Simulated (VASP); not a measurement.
## Gap of SiC (Moissanite 3C), level by level

Which functional reproduces the measured band gap of SiC (Moissanite 3C), and what does it cost? The levels: LDA, PBE, r2SCAN, TB-mBJ, LAK, HSE06, r2SCAN-EpsX, PBE0, PBE-EpsX and r2SCAN0. LASPH is on for some levels and off for others; the table marks which. The start is a cell from a database of measured crystal structures.

Calculated with VASP 6.6.1; LDA; plane waves and PAW (Si, C), in the first sound run; inputs show where later runs differ.

Experimental background.

For SiC, cubic 3C zincblende (literature value), “Insight into the structural, elastic and electronic properties of a new orthorhombic 6O-SiC polytype” (2020, pmc:7200658) quotes earlier work: band gap (indirect gap) 2.4 eV [literature value; measurement temperature and method not stated].

### 1. The structure

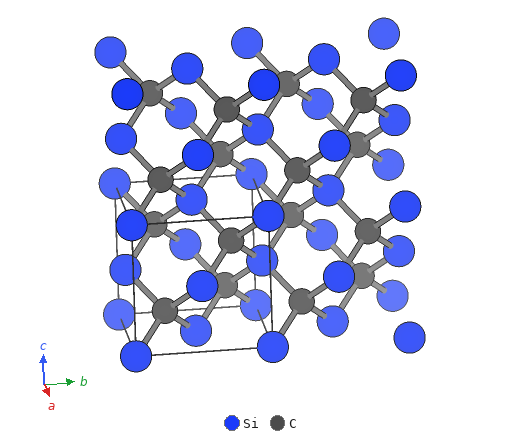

The starting structure, seen slightly off an axis (silicon blue, carbon dark grey). 1×2×2 cells are drawn. This picture shows the conventional cell, with its axes. Bonds to atoms that aren't drawn are left out. Some periodic images of atoms are drawn too.

As a file:

```xyz
2
Lattice="0.0000 2.1790 2.1790 2.1790 0.0000 2.1790 2.1790 2.1790 0.0000" Properties=species:S:1:pos:R:3 pbc="T T T"
Si    0.0000    0.0000    0.0000
C     1.0895    1.0895    1.0895
```

### 2. Bands with LDA

Levels along the symmetry lines show where the bands peak and cross; KPOINTS_OPT computes them in the converged potential. LDA, the lowest rung, knows the local density alone.

Contents of INCAR:

```
SYSTEM = SiC
PREC = Accurate
ENCUT = 520
EDIFF = 1E-06
NELM = 100
ISMEAR = 0
SIGMA = 0.02
LREAL = .FALSE.
ALGO = Normal
GGA = CA
NBANDS = 16
LORBIT = 11
LWAVE = .FALSE.
LCHARG = .FALSE.
KPAR = 4
```

Contents of POSCAR:

```
SiC
1.0
    0.0000000000      2.1790000000      2.1790000000
    2.1790000000      0.0000000000      2.1790000000
    2.1790000000      2.1790000000      0.0000000000
Si C
1 1
Direct
    0.0000000000      0.0000000000      0.0000000000
    0.2500000000      0.2500000000      0.2500000000
```

Contents of KPOINTS:

```
Automatic mesh
0
Gamma
5 5 5
0 0 0
```

Contents of KPOINTS_OPT:

```
Line mode
16
Line-mode
Reciprocal
  0.00000000   0.00000000   0.00000000 GAMMA
  0.50000000   0.00000000   0.50000000 X

  0.50000000   0.00000000   0.50000000 X
  0.50000000   0.25000000   0.75000000 W

  0.50000000   0.25000000   0.75000000 W
  0.37500000   0.37500000   0.75000000 K

  0.37500000   0.37500000   0.75000000 K
  0.00000000   0.00000000   0.00000000 GAMMA

  0.00000000   0.00000000   0.00000000 GAMMA
  0.50000000   0.50000000   0.50000000 L

  0.50000000   0.50000000   0.50000000 L
  0.62500000   0.25000000   0.62500000 U

  0.62500000   0.25000000   0.62500000 U
  0.50000000   0.25000000   0.75000000 W

  0.50000000   0.25000000   0.75000000 W
  0.50000000   0.50000000   0.50000000 L

  0.50000000   0.50000000   0.50000000 L
  0.37500000   0.37500000   0.75000000 K

  0.62500000   0.25000000   0.62500000 U
  0.50000000   0.00000000   0.50000000 X
```

PAW data sets: Si and C (PBE family, release 64).

The run is started by

```
mpirun -np 4 vasp_std
```

Numbers of over 12 decimals in the logs are rounded to 6 here.

Output:

```text
[banner, memory and clock lines left out]
running    4 mpi-ranks, on    1 nodes
 distrk:  each k-point on    1 cores,    4 groups
 distr:  one band on    1 cores,    1 groups

 POSCAR found type information on POSCAR SiC
 POSCAR found :  2 types and       2 ions
|                                                                             |
|               ----> ADVICE to this user running VASP <----                  |
|                                                                             |
|     You enforced a specific xc type in the INCAR file but a different       |
|     [... a line on the potential file left out ...]
|     I HOPE YOU KNOW WHAT YOU ARE DOING!                                     |
|                                                                             |

 LDA part: xc-table for (Slater(with rela. corr.)+CA(PZ))
 , standard interpolation
 POSCAR, INCAR and KPOINTS ok, starting setup
 FFT: planning ... GRIDC
 FFT: planning ... GRID_SOFT
 FFT: planning ... GRID
 WAVECAR not read
 entering main loop
       N       E                     dE             d eps       ncg     rms          rms(c)
DAV:   1     0.321021547719E+01    0.32102E+01   -0.39496E+03   320   0.435E+02
DAV:   2    -0.179566441508E+02   -0.21167E+02   -0.20380E+02   432   0.948E+01
DAV:   3    -0.184957403695E+02   -0.53910E+00   -0.53857E+00   376   0.115E+01
DAV:   4    -0.184969691691E+02   -0.12288E-02   -0.12288E-02   432   0.721E-01
DAV:   5    -0.184969728517E+02   -0.36827E-05   -0.36826E-05   352   0.353E-02    0.825E+00
DAV:   6    -0.166384183029E+02    0.18586E+01   -0.55378E+00   384   0.796E+00    0.323E+00
DAV:   7    -0.165700800493E+02    0.68338E-01   -0.37326E-01   416   0.264E+00    0.168E+00
DAV:   8    -0.165498819746E+02    0.20198E-01   -0.23715E-02   360   0.725E-01    0.161E-01
DAV:   9    -0.165493944141E+02    0.48756E-03   -0.24104E-03   416   0.199E-01    0.810E-02
DAV:  10    -0.165494010048E+02   -0.65907E-05   -0.11208E-04   360   0.498E-02    0.266E-02
DAV:  11    -0.165494013399E+02   -0.33513E-06   -0.13201E-06   432   0.561E-03
   1 F= -.16549401E+02 E0= -.16549401E+02  d E =-.226933E-37
 Start KPOINTS_OPT (optional k-point list driver)
k-point batch [1-10\160]
       N       E                     dE             ncg
DAV:   1     0.497829307397E+03   -0.67609E+03      328
DAV:   2     0.275248343179E+03   -0.22258E+03      408
DAV:   3     0.267536689972E+03   -0.77117E+01      352
DAV:   4     0.267517029335E+03   -0.19661E-01      456
DAV:   5     0.267516978882E+03   -0.50453E-04      352
DAV:   6     0.267516978728E+03   -0.15423E-06      400
[...]
k-point batch [151-160\160]
       N       E                     dE             ncg
DAV:   1     0.317851455176E+03   -0.34930E+04      336
DAV:   2     0.140923391971E+03   -0.17693E+03      448
DAV:   3     0.137419862064E+03   -0.35035E+01      376
DAV:   4     0.137412984775E+03   -0.68773E-02      456
DAV:   5     0.137412965872E+03   -0.18904E-04      368
DAV:   6     0.137412965801E+03   -0.70689E-07      432
```

It took 7.6 s on 4 MPI ranks of Intel Xeon Platinum 8488C (Sapphire Rapids), shared host; peak memory 0.5 GiB; 25 s of CPU time.

Lines that name or quote the potential files are left out of all logs, and their timing lines are given in words.

From OUTCAR (step 2):

```text
ion  position               nearest neighbor table
   1  0.000  0.000  0.000-   2 1.89   2 1.89   2 1.89   2 1.89
   2  0.250  0.250  0.250-   1 1.89   1 1.89   1 1.89   1 1.89

  LATTYP: Found a face centered cubic cell.
 ALAT       =     4.3580000000

 Subroutine GETGRP returns: Found 24 space group operations
 (whereof 24 operations were pure point group operations)

The static configuration has the point symmetry T_d .

 Found     10 irreducible k-points:

   k-points           NKPTS =     10   k-points in BZ     NKDIM =     10   number of bands    NBANDS=     16

   dimension x,y,z NGX =    24 NGY =   24 NGZ =   24
   dimension x,y,z NGXF=    48 NGYF=   48 NGZF=   48

   ENCUT  =  520.0 eV  38.22 Ry    6.18 a.u.   5.73  5.73  5.73*2*pi/ulx,y,z

   NELECT =       8.0000    total number of electrons

 k-points in reciprocal lattice and weights: Automatic mesh
   0.00000000  0.00000000  0.00000000       0.008
   0.20000000  0.00000000  0.00000000       0.064
   0.40000000  0.00000000  0.00000000       0.064
   0.20000000  0.20000000  0.00000000       0.048
   0.40000000  0.20000000  0.00000000       0.192
  -0.40000000  0.20000000  0.00000000       0.192
  -0.20000000  0.20000000  0.00000000       0.096
   0.40000000  0.40000000  0.00000000       0.048
  -0.40000000  0.40000000  0.00000000       0.096
  -0.40000000  0.40000000  0.20000000       0.192

 average (electrostatic) potential at core
       1 -79.9360       2 -44.7591

 E-fermi :   8.1132

 k-point     1 :       0.0000    0.0000    0.0000
  band No.  band energies     occupation
      1      -7.4133      2.00000
      2       7.9361      2.00000
      3       7.9361      2.00000
      4       7.9361      2.00000
      5      14.2129      0.00000
      6      15.1066      0.00000
      7      15.1066      0.00000
      8      15.1066      0.00000
      9      22.4766      0.00000
    ...

 k-point     2 :       0.2000    0.0000    0.0000
  band No.  band energies     occupation
      1      -6.6363      2.00000
      2       4.8122      2.00000
      3       7.4876      2.00000
      4       7.4876      2.00000
      5      14.0831      0.00000
      6      15.7166      0.00000
      7      15.7166      0.00000
      8      16.6251      0.00000
      9      20.8009      0.00000
    ...

 k-point     3 :       0.4000    0.0000    0.0000
  band No.  band energies     occupation
      1      -4.5413      2.00000
      2       0.4159      2.00000
      3       6.9464      2.00000
      4       6.9464      2.00000
      5      13.4118      0.00000
      6      15.2233      0.00000
      7      15.2233      0.00000
      8      17.8331      0.00000
      9      23.4033      0.00000
    ...

  Total       -0.3422206     -0.3422206     -0.3422206      0.0000000      0.0000000      0.0000000
  in kB      -26.4981161    -26.4981161    -26.4981161      0.0000000      0.0000000      0.0000000
  external PRESSURE =     -26.4981161 kB  Pullay stress =       0.0000000 kB

  energy-cutoff  :      520.00
  volume of cell :       20.69
      direct lattice vectors                 reciprocal lattice vectors
     0.000000000  2.179000000  2.179000000    -0.229463056  0.229463056  0.229463056
     2.179000000  0.000000000  2.179000000     0.229463056 -0.229463056  0.229463056
     2.179000000  2.179000000  0.000000000     0.229463056  0.229463056 -0.229463056

 POSITION                                       TOTAL-FORCE (eV/Angst)
 -----------------------------------------------------------------------------------
      0.00000      0.00000      0.00000        -0.000000     -0.000000      0.000000
      1.08950      1.08950      1.08950         0.000000      0.000000     -0.000000
 -----------------------------------------------------------------------------------
    total drift:                                0.000000      0.000000      0.000000

  FREE ENERGIE OF THE ION-ELECTRON SYSTEM (eV)
  ---------------------------------------------------
  free  energy   TOTEN  =       -16.5494013399 eV

  energy  without entropy=      -16.5494013399  energy(sigma->0) =      -16.54940134

 total charge
# of ion       s       p       d       tot
------------------------------------------
    1        0.704   0.977   0.000   1.681
    2        0.818   1.714   0.000   2.533
--------------------------------------------------
tot          1.523   2.691   0.000   4.214

[... 3 further parts left out ...]
```

The PAW data sets were made with PBE, though LDA sets exist; this is a small mismatch. At this level the cell is under a tension of 2.6 GPa, so at these settings it is away from equilibrium.

Numbers from this step:

```
SCF cycles                        : 11
electrons                         : 8
bands                             : 16
irreducible k-points              : 10
symmetry operations               : 24
free energy (TOTEN)               : -16.55 eV
Fermi energy                      : 8.113 eV
pressure                          : -2.650 GPa
metallic                          : no
least gap on mesh and path        : 1.285 eV
least direct gap on mesh and path : 4.505 eV
valence top at k                  : 0, 0, 0
conduction bottom at k            : 0.5, 0, 0.5
least direct gap at k             : 0.5, 0, 0.5
```

Electronic bands along the path, in eV, zero at the valence-band top; v1 is the highest filled band, c1 the lowest empty one:

```
    point     v3     v2     v1    c1    c2     c3     c4
        Γ   0.00   0.00   0.00  6.28  7.17   7.17   7.17
        X  -7.84  -3.22  -3.22  1.29  4.18  13.85  13.85
        W  -7.06  -5.05  -4.75  5.13  9.34   9.36   9.61
        K  -7.31  -5.61  -2.62  3.02  7.65  11.72  12.32
        Γ   0.00   0.00   0.00  6.28  7.17   7.17   7.17
        L  -8.59  -1.07  -1.07  5.39  7.12   7.12   9.90
        U  -7.31  -5.61  -2.62  3.02  7.65  11.72  12.32
        W  -7.06  -5.05  -4.75  5.13  9.34   9.36   9.61
        L  -8.59  -1.07  -1.07  5.39  7.12   7.12   9.90
        K  -7.31  -5.61  -2.62  3.02  7.65  11.72  12.32
jump to U  -7.31  -5.61  -2.62  3.02  7.65  11.72  12.32
        X  -7.84  -3.22  -3.22  1.29  4.18  13.85  13.85
```

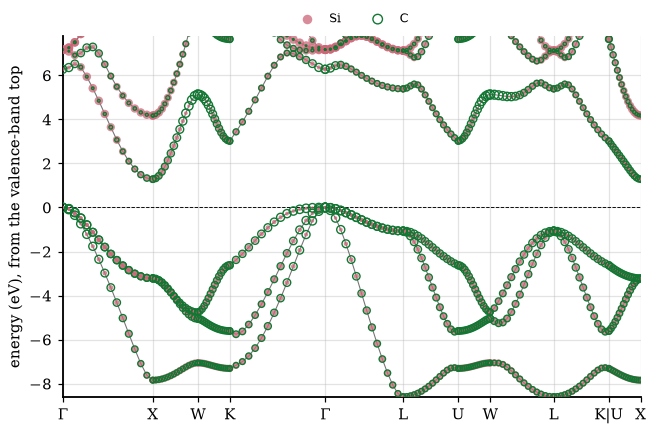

Electronic bands along the path; dots are coloured as in the legend, and their area grows with the weight.

The gap is 1.29 eV, indirect, from Γ to X. The gap lies -1.11 eV from the measured 2.40 eV.

### 3. Bands with PBE

This step: PBE; plane waves and PAW (Si, C) (VASP 6.6.1).

PBE, the usual starting point, adds the gradient of the density.

INCAR, as its differences from that of step 2:

```diff
@@ -9,3 +9,3 @@
 ALGO = Normal
-GGA = CA
+GGA = PE
 NBANDS = 16
```

POSCAR is that of step 2.

KPOINTS is that of step 2.

KPOINTS_OPT is that of step 2.

The run is started by

```
mpirun -np 4 vasp_std
```

Output:

```text
[banner, memory and clock lines left out]
running    4 mpi-ranks, on    1 nodes
 distrk:  each k-point on    1 cores,    4 groups
 distr:  one band on    1 cores,    1 groups

 POSCAR found type information on POSCAR SiC
 POSCAR found :  2 types and       2 ions
 LDA part: xc-table for (Slater+PW92), standard interpolation
 POSCAR, INCAR and KPOINTS ok, starting setup
 FFT: planning ... GRIDC
 FFT: planning ... GRID_SOFT
 FFT: planning ... GRID
 WAVECAR not read
 entering main loop
       N       E                     dE             d eps       ncg     rms          rms(c)
DAV:   1     0.481520305089E+01    0.48152E+01   -0.39530E+03   320   0.435E+02
DAV:   2    -0.163633725498E+02   -0.21179E+02   -0.20392E+02   440   0.950E+01
DAV:   3    -0.168994250649E+02   -0.53605E+00   -0.53555E+00   384   0.114E+01
DAV:   4    -0.169006500002E+02   -0.12249E-02   -0.12249E-02   432   0.720E-01
DAV:   5    -0.169006537309E+02   -0.37306E-05   -0.37306E-05   352   0.356E-02    0.883E+00
DAV:   6    -0.150800541505E+02    0.18206E+01   -0.52566E+00   384   0.786E+00    0.378E+00
DAV:   7    -0.150301226370E+02    0.49932E-01   -0.40467E-01   416   0.276E+00    0.185E+00
DAV:   8    -0.150226390001E+02    0.74836E-02   -0.19748E-02   352   0.706E-01    0.158E-01
DAV:   9    -0.150224443186E+02    0.19468E-03   -0.20741E-03   368   0.185E-01    0.989E-02
DAV:  10    -0.150225576389E+02   -0.11332E-03   -0.20948E-04   352   0.709E-02    0.289E-02
DAV:  11    -0.150225617262E+02   -0.40872E-05   -0.23067E-05   392   0.202E-02    0.660E-03
DAV:  12    -0.150225622016E+02   -0.47545E-06   -0.15493E-06   344   0.528E-03
   1 F= -.15022562E+02 E0= -.15022562E+02  d E =-.116508E-48
 Start KPOINTS_OPT (optional k-point list driver)
k-point batch [1-10\160]
       N       E                     dE             ncg
DAV:   1     0.512650069347E+03   -0.66127E+03      328
DAV:   2     0.289124358748E+03   -0.22353E+03      408
DAV:   3     0.281456228313E+03   -0.76681E+01      352
DAV:   4     0.281436438269E+03   -0.19790E-01      456
DAV:   5     0.281436385878E+03   -0.52390E-04      352
DAV:   6     0.281436385714E+03   -0.16473E-06      400
[...]
k-point batch [151-160\160]
       N       E                     dE             ncg
DAV:   1     0.332755471105E+03   -0.34781E+04      336
DAV:   2     0.155083352395E+03   -0.17767E+03      448
DAV:   3     0.151584792026E+03   -0.34986E+01      376
DAV:   4     0.151577709063E+03   -0.70830E-02      448
DAV:   5     0.151577688688E+03   -0.20376E-04      384
DAV:   6     0.151577688609E+03   -0.78904E-07      416
```

Run time: 8.2 s. Hardware: 4 MPI ranks; peak memory 0.51 GiB; 30 s of CPU time.

From OUTCAR (step 3):

```text
The static configuration has the point symmetry T_d .

 Found     10 irreducible k-points:

   NELECT =       8.0000    total number of electrons

 E-fermi :   8.3322

 k-point     1 :       0.0000    0.0000    0.0000
  band No.  band energies     occupation
      1      -7.2849      2.00000
      2       8.1278      2.00000
      3       8.1278      2.00000
      4       8.1278      2.00000
      5      14.3581      0.00000
      6      15.4172      0.00000
      7      15.4172      0.00000
      8      15.4172      0.00000
      9      22.6165      0.00000
    ...

 k-point     2 :       0.2000    0.0000    0.0000
  band No.  band energies     occupation
      1      -6.5117      2.00000
      2       4.9950      2.00000
      3       7.6861      2.00000
      4       7.6861      2.00000
      5      14.3215      0.00000
      6      16.0207      0.00000
      7      16.0207      0.00000
      8      16.9061      0.00000
      9      21.0064      0.00000
    ...

  Total        0.4303250      0.4303250      0.4303250     -0.0000000      0.0000000     -0.0000000
  in kB       33.3200393     33.3200393     33.3200393     -0.0000000      0.0000000     -0.0000000
  external PRESSURE =      33.3200393 kB  Pullay stress =       0.0000000 kB

 POSITION                                       TOTAL-FORCE (eV/Angst)
 -----------------------------------------------------------------------------------
      0.00000      0.00000      0.00000        -0.000000     -0.000000     -0.000000
      1.08950      1.08950      1.08950         0.000000      0.000000      0.000000
 -----------------------------------------------------------------------------------
    total drift:                                0.000000      0.000000      0.000000

  FREE ENERGIE OF THE ION-ELECTRON SYSTEM (eV)
  ---------------------------------------------------
  free  energy   TOTEN  =       -15.0225622016 eV

  energy  without entropy=      -15.0225622016  energy(sigma->0) =      -15.02256220

 total charge
# of ion       s       p       d       tot
------------------------------------------
    1        0.705   0.974   0.000   1.679
    2        0.834   1.715   0.000   2.549
--------------------------------------------------
tot          1.540   2.689   0.000   4.228

[... 8 parts as in an earlier step ...]

[... 5 further parts left out ...]
```

At this level the cell is under a pressure of 3.3 GPa, so at these settings it is away from equilibrium.

This step gave:

```
SCF cycles                        : 12
free energy (TOTEN)               : -15.02 eV
Fermi energy                      : 8.332 eV
pressure                          : 3.332 GPa
least gap on mesh and path        : 1.340 eV
least direct gap on mesh and path : 4.532 eV
```

The electronic bands at the labelled points (eV, zero at the valence-band top; v1 is the highest filled band, c1 the lowest empty one):

```
    point     v3     v2     v1    c1    c2     c3     c4
        Γ   0.00   0.00   0.00  6.23  7.29   7.29   7.29
        X  -7.81  -3.19  -3.19  1.34  4.31  14.03  14.03
        W  -7.03  -5.00  -4.70  5.20  9.43   9.46   9.76
        K  -7.28  -5.55  -2.60  3.09  7.76  11.84  12.45
        Γ   0.00   0.00   0.00  6.23  7.29   7.29   7.29
        L  -8.55  -1.05  -1.05  5.42  7.21   7.21  10.05
        U  -7.28  -5.55  -2.60  3.09  7.76  11.84  12.45
        W  -7.03  -5.00  -4.70  5.20  9.43   9.46   9.76
        L  -8.55  -1.05  -1.05  5.42  7.21   7.21  10.05
        K  -7.28  -5.55  -2.60  3.09  7.76  11.84  12.45
jump to U  -7.28  -5.55  -2.60  3.09  7.76  11.84  12.45
        X  -7.81  -3.19  -3.19  1.34  4.31  14.03  14.03
```

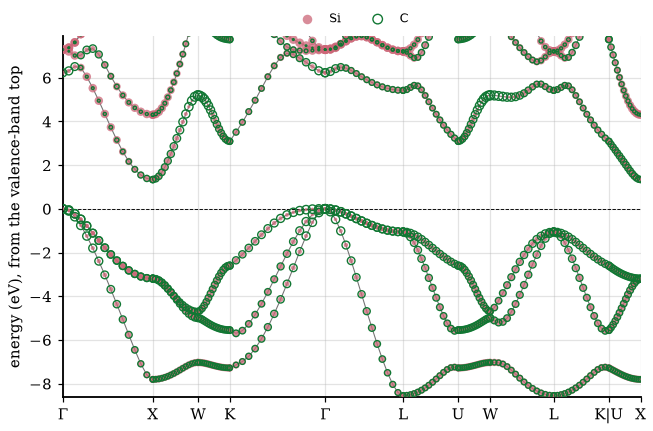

Electronic bands along the path; dots are coloured as in the legend, and their area grows with the weight.

The gap is 1.34 eV, indirect, from Γ to X. Against LDA that is +0.05 eV; the cost is about the same. The gap lies -1.06 eV from the measured 2.40 eV.

(Continued in part 2 of 5.)

[Lines on the potential files, build, host, timing and source positions are cut from VASP's logs without a mark.]

[Logs are printed without paths, hosts, clocks, repeated set-up lines and the standing remarks that a program may print on its own settings, such as how far it seeks lower states.]

[Hosts, paths, dates, database ids (printed as entryN), source tags and the programs' standing remarks are cut or masked in the printed files.]

[A measured line is paired with the nearest computed mode of its activity, which favours agreement.]

[In band tables of VASP the shares of atoms and orbitals are scaled to a sum of 1 inside the atoms' spheres.]
